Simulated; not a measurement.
# SnTe: ab initio molecular dynamics, part 3 of 3

This session takes SnTe and sets out to run short molecular dynamics at set temperatures.

DFT PBE+D3(BJ), scalar-relativistic, plane waves, PAW.

## Step 16: Traces and frames

Every 11 steps (energy changes from step 0; pressure with its kinetic part):

| time (fs) | T (K) | potential (meV/atom) | pressure (GPa) |
| --- | --- | --- | --- |
| 0.0 | 1054 | 0.0 | 1.4 |
| 33.0 | 1098 | 15.1 | 2.2 |
| 66.0 | 958 | 47.2 | 2.9 |
| 99.0 | 841 | 66.6 | 3.5 |
| 132.0 | 1019 | 58.9 | 3.5 |
| 165.0 | 1243 | 30.9 | 3.2 |
| 198.0 | 1258 | 33.6 | 3.5 |
| 231.0 | 1200 | 57.9 | 3.4 |
| 264.0 | 1000 | 82.4 | 3.1 |
| 297.0 | 1055 | 90.4 | 2.9 |
| 330.0 | 1085 | 77.9 | 2.5 |
| 363.0 | 994 | 89.7 | 2.8 |
| 396.0 | 1305 | 121.6 | 3.3 |
| 429.0 | 1393 | 111.7 | 2.9 |
| 462.0 | 1265 | 85.3 | 2.6 |
| 495.0 | 1218 | 96.2 | 3.5 |
| 528.0 | 1272 | 91.4 | 3.7 |
| 561.0 | 1279 | 83.5 | 3.4 |
| 594.0 | 1443 | 66.0 | 2.8 |
| 627.0 | 1059 | 66.6 | 2.4 |

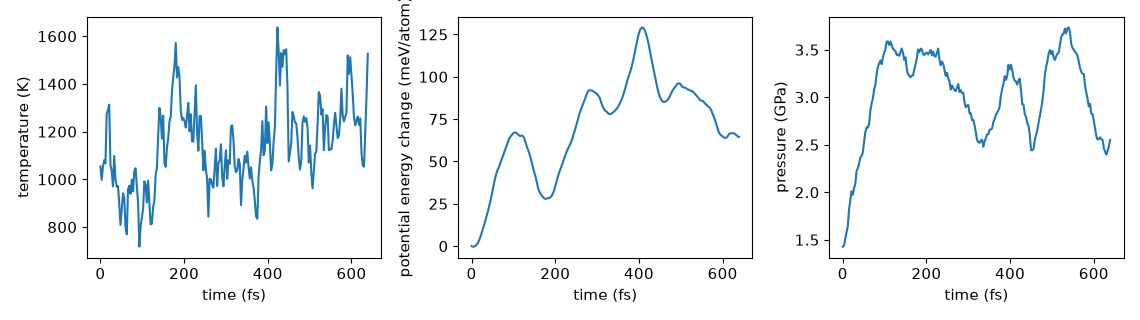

Traces against time.

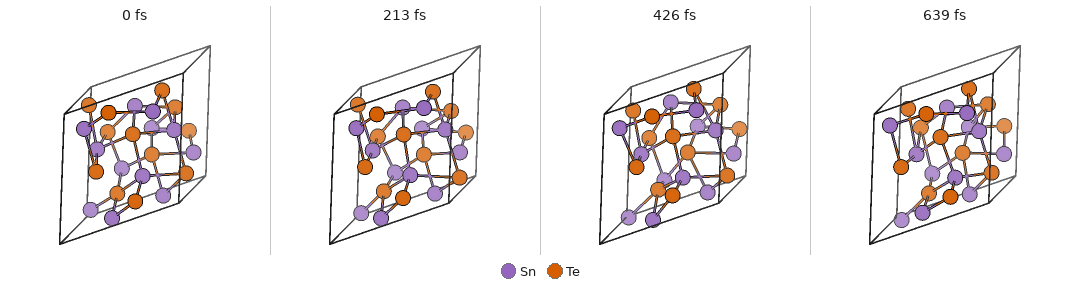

Four frames. Bonds are those of the first frame, kept until they stretch by 40 %. Each atom of the cell is drawn once.

Frames as positions (Å) and forces (eV/Å):

```xyz
24
Lattice="-3.864 7.728 3.864 3.864 3.864 7.728 3.864 7.728 -3.864" Properties=species:S:1:pos:R:3:forces:R:3 pbc="T T T" time_fs=426.0 T_K=1537
Sn   -0.003    7.607    4.173   -0.511    0.851   -1.060
Sn   -0.016   11.801    3.997    0.459   -0.618   -0.073
Sn   -0.364   11.561    7.556    0.384    0.082    0.214
Sn    4.102    7.596   -0.389   -0.890   -0.131    0.179
Sn    3.476    7.343    3.346    0.013    0.347   -0.244
Sn   -0.602    3.410    0.259    0.292    0.436    0.009
Sn   -0.111    3.806    4.076    0.636   -0.923   -1.069
Sn    4.258   11.779    3.769   -0.081   -0.139    0.310
Sn   -0.309    8.037    0.111   -0.648   -0.390   -0.248
Sn   -0.643    8.093    7.296    1.779   -0.731    1.539
Sn   -0.028   11.729   -0.080   -0.044   -0.005    0.092
Sn   -0.055   -0.300    0.176    0.075    0.007   -0.243
Te   -2.070    9.671    5.660   -0.820    1.522   -1.595
Te    1.824    6.011    0.953    0.238   -0.040    0.298
Te    1.879    6.104    5.606    0.230   -1.436    0.258
Te    1.416    9.479    1.927    0.281    0.525    0.571
Te    1.851    9.613    5.881   -0.524    0.810    0.224
Te   -1.472    5.782    1.889   -0.525   -0.068    0.466
Te    2.217   13.214    1.749   -1.422    0.531    1.292
Te    1.944   13.835    5.824   -0.036   -0.818   -0.433
Te   -2.347    9.718    1.733   -0.029   -0.722    0.352
Te    5.396    9.551    2.003    0.309    0.550   -0.322
Te    1.097    5.107   -2.199    0.491    0.221   -0.249
Te    1.805    9.405   -1.602    0.344    0.139   -0.270
24
Lattice="-3.864 7.728 3.864 3.864 3.864 7.728 3.864 7.728 -3.864" Properties=species:S:1:pos:R:3:forces:R:3 pbc="T T T" time_fs=639.0 T_K=1526
Sn   -0.240    7.679    4.050    0.646   -0.494   -0.452
Sn    0.231   11.460    3.739    0.095    0.106    0.254
Sn   -0.211   11.595    7.907   -0.181   -0.009   -0.057
Sn    4.257    7.783   -0.325   -0.227    0.210    0.460
Sn    3.367    7.606    3.786    0.332    0.041   -0.057
Sn   -0.095    3.748    0.335    0.186    0.031    0.007
Sn   -0.040    4.154    3.523    0.047   -0.152    0.263
Sn    3.711   11.722    3.998   -0.017   -0.136   -0.118
Sn   -0.377    8.041    0.200    1.298   -1.929   -1.269
Sn    0.191    7.769    7.996    0.009    0.024    0.098
Sn   -0.069   11.608    0.169   -0.360    0.445   -0.300
Sn   -0.300   -0.331    0.316    0.109    0.409   -0.390
Te   -1.602    9.616    5.567   -1.088    0.523    0.099
Te    2.240    5.818    1.046    0.007    0.385    0.724
Te    1.988    5.998    6.215   -0.314   -0.258   -0.025
Te    1.600    9.359    2.034    0.227   -0.049    0.663
Te    1.695    9.824    6.223    0.490    0.405   -0.382
Te   -1.982    6.020    2.040   -0.155    0.030    0.035
Te    1.880   13.433    1.772    0.367   -0.669    0.389
Te    1.962   13.728    5.515   -0.085    0.155    0.318
Te   -1.996    9.669    1.476   -1.895    1.388    1.285
Te    5.209    9.871    2.110    0.260   -0.235   -0.603
Te    1.633    5.854   -1.950   -0.359   -0.379   -0.377
Te    1.815    9.768   -1.297    0.609    0.159   -0.565
```

Pair distribution functions g(r) over the second half, up to half the cell's height:

| r (Å) | Sn-Te | Sn-Sn | Te-Te |
| --- | --- | --- | --- |
| 2.55 | 0.0 | 0.0 | 0.0 |
| 2.65 | 0.2 | 0.0 | 0.0 |
| 2.75 | 0.2 | 0.0 | 0.0 |
| 2.85 | 1.5 | 0.0 | 0.0 |
| 2.95 | 2.2 | 0.1 | 0.1 |
| 3.05 | 3.8 | 0.1 | 0.1 |
| 3.15 | 4.6 | 0.6 | 0.3 |
| 3.25 | 5.0 | 0.3 | 0.3 |
| 3.35 | 3.6 | 0.8 | 0.9 |
| 3.45 | 2.6 | 1.5 | 1.0 |
| 3.55 | 2.4 | 1.9 | 2.0 |
| 3.65 | 1.8 | 1.7 | 2.1 |
| 3.75 | 1.3 | 2.3 | 2.0 |
| 3.85 | 1.3 | 1.9 | 2.0 |

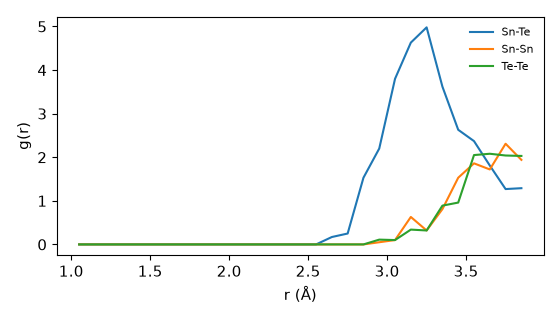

Pair distribution functions, second half of the run.

## Step 17: A check of the last frame with more k-points

The input, input.yaml:

```yaml
crystal:
  lattice:
    - [-3.8637676736, 7.7275353473, 3.8637676736]
    - [3.8637676736, 3.8637676736, 7.7275353473]
    - [3.8637676736, 7.7275353473, -3.8637676736]
  atoms:
    - { symbol: Sn, position: [0.6100663595, 0.3286523811, 0.2192946708] }
    - { symbol: Sn, position: [0.7972311706, 0.342476144, 0.5145928679] }
    - { symbol: Sn, position: [0.9435775714, 0.6639020717, 0.2249677732] }
    - { symbol: Sn, position: [0.0375494659, 0.3392111727, 0.8000731372] }
    - { symbol: Sn, position: [0.2106411222, 0.6171778652, 0.4650087084] }
    - { symbol: Sn, position: [0.2599924544, 0.0206730308, 0.2147042507] }
    - { symbol: Sn, position: [0.3490385536, 0.3005311168, 0.0382784254] }
    - { symbol: Sn, position: [0.4444982941, 0.6650217256, 0.7398530525] }
    - { symbol: Sn, position: [0.5652204076, 0.9847040512, 0.4829888732] }
    - { symbol: Sn, position: [0.6545763387, 0.7062617944, 0.9976586767] }
    - { symbol: Sn, position: [0.7621220983, 0.0086288692, 0.7357195888] }
    - { symbol: Sn, position: [0.0176983555, 0.0014177213, 0.938715585] }
    - { symbol: Te, position: [0.9150537836, 0.3420910665, 0.1583398257] }
    - { symbol: Te, position: [0.1574872562, 0.2834616122, 0.4537197228] }
    - { symbol: Te, position: [0.3077155181, 0.707686791, 0.1146291161] }
    - { symbol: Te, position: [0.4769232285, 0.3135393411, 0.577466068] }
    - { symbol: Te, position: [0.587068488, 0.6830593921, 0.3426868431] }
    - { symbol: Te, position: [0.6472940776, 0.0050325971, 0.1292672695] }
    - { symbol: Te, position: [0.7045757943, 0.3150900579, 0.8761664585] }
    - { symbol: Te, position: [0.795581653, 0.6451094987, 0.6583754905] }
    - { symbol: Te, position: [0.8727273429, 0.9551775543, 0.4009858394] }
    - { symbol: Te, position: [0.1224427336, 0.6314048727, 0.839192522] }
    - { symbol: Te, position: [0.1606496682, 0.9726134933, 0.6106427629] }
    - { symbol: Te, position: [0.4083705621, 0.044650927, 0.833402408] }
basis:
  ecutwfc: 420
kpoints:
  mp_grid: { grid: [6, 6, 4] }
hamiltonian:
  xc: pbe
  dispersion: d3bj
scf:
  occupations: { method: fermi_dirac, width: 0.0948 }
output:
  forces: true
  stress: true
  eigenvalues: true
  populations: true
```

Launch:

```
$ dft run input.yaml --threads 4 --pin off --max-ram 9216MiB --backend cpu --events-out ev --progress --plain --runs-dir out
```

Standard output, shortened:

```text
Warning: RAYON_NUM_THREADS=4 ignored (pool sized by the plan → 4); use --threads N
[...]
Pseudopotentials: kind: paw
Pseudopotential: Sn, paw, valence charge 14, recommended cutoff 420 eV (normal), Sn.paw
Pseudopotential: Te, paw, valence charge 16, recommended cutoff 420 eV (normal), Te.paw
Functional definition: PBE
[...]
Crystal: 24 atoms, lattice volume = 692.172 Å³
Basis set: ecut = 420 eV, 13547 PW (Γ), exchange–correlation on 128×128×128 points (8 copies of the dense FFT grid, shifted against one another)
[...]
WARN: dispersion: an atom stands within reach of a switch of its C6 between two reference coordination numbers of its element: through that C6 alone, e_disp changes by 0.025 eV or more while the distances to its neighbours run over a stretch of 0.05 Å that contains this geometry (sites [...]
--- Löwdin populations: 24 sites ---
  site symbol       q [e]
     0     Sn     13.9099
     1     Sn     13.9126
     2     Sn     13.9050
     3     Sn     13.8972
     4     Sn     13.8984
     5     Sn     13.9182
     6     Sn     13.9110
     7     Sn     13.8853
     8     Sn     13.9207
     9     Sn     13.8982
    10     Sn     13.9001
    11     Sn     13.9140
    12     Te     15.9659
    13     Te     15.9785
    14     Te     16.0017
    15     Te     15.9918
    16     Te     16.0305
    17     Te     15.9753
    18     Te     15.9744
    19     Te     16.0359
    20     Te     15.9820
    21     Te     16.0620
    22     Te     15.9993
    23     Te     15.9868
  spilling = 0.003181 (of n_electrons = 360.000000)
```

It took 2.8 min on 4 threads of AMD EPYC 9R45 (Zen 5), shared host; peak memory 8.3 GiB.

Site by site:

| atom | Löwdin electrons |
| --- | --- |
| Sn1 | 13.91 |
| Sn2 | 13.91 |
| Sn3 | 13.91 |
| Sn4 | 13.90 |
| Sn5 | 13.90 |
| Sn6 | 13.92 |
| Sn7 | 13.91 |
| Sn8 | 13.89 |
| Sn9 | 13.92 |
| Sn10 | 13.90 |
| Sn11 | 13.90 |
| Sn12 | 13.91 |
| Te13 | 15.97 |
| Te14 | 15.98 |
| Te15 | 16.00 |
| Te16 | 15.99 |
| Te17 | 16.03 |
| Te18 | 15.98 |
| Te19 | 15.97 |
| Te20 | 16.04 |
| Te21 | 15.98 |
| Te22 | 16.06 |
| Te23 | 16.00 |
| Te24 | 15.99 |

The Löwdin counts miss 1.14 of the 360 electrons, which the atomic orbitals do not span, so they are no charges.

Against the trajectory's mesh the free energy moves by +4.4 meV/atom and the forces by up to 0.114 eV/Å.

## Step 18: What came out

This closing draws on all 3 parts.

| quantity | value |
| --- | --- |
| mean temperature, second half (150 K run) | 129 K, spread 18 K |
| mean pressure, second half (150 K run) | 0.8 GPa |
| mean potential energy above the perfect cell (150 K run) | 12 meV/atom |
| mean square move, first to last frame (150 K run) | Sn 0.03, Te 0.04 Å² |
| mean temperature, second half (450 K run) | 469 K, spread 48 K |
| mean pressure, second half (450 K run) | 2.6 GPa |
| mean potential energy above the perfect cell (450 K run) | 21 meV/atom |
| mean square move, first to last frame (450 K run) | Sn 0.08, Te 0.17 Å² |
| mean temperature, second half (1100 K run) | 1199 K, spread 164 K |
| mean pressure, second half (1100 K run) | 3.0 GPa |
| mean potential energy above the perfect cell (1100 K run) | 97 meV/atom |
| mean square move, first to last frame (1100 K run) | Sn 0.26, Te 0.29 Å² |

In words: Over the second half of the 150 K run the temperature averages 129 K, with a standard deviation of 18 K. Among the stored frames no atom gets farther than 0.3 Å from its first place (drift of the whole removed), against a shortest distance of 3.31 Å, so within this short run the atoms stay near their sites. The coarse mesh of the trajectory leaves force errors of up to 0.15 eV/Å. Over the second half of the 450 K run the temperature averages 469 K, with a standard deviation of 48 K. Among the stored frames no atom gets farther than 0.7 Å from its first place (drift of the whole removed), against a shortest distance of 2.96 Å, so within this short run the atoms stay near their sites. Spin-orbit coupling is left out for Te. The log warns that the dispersion term switches its coefficients with the atoms' coordination near these geometries, so kinks or extra dips may come from it and not from the bonding.
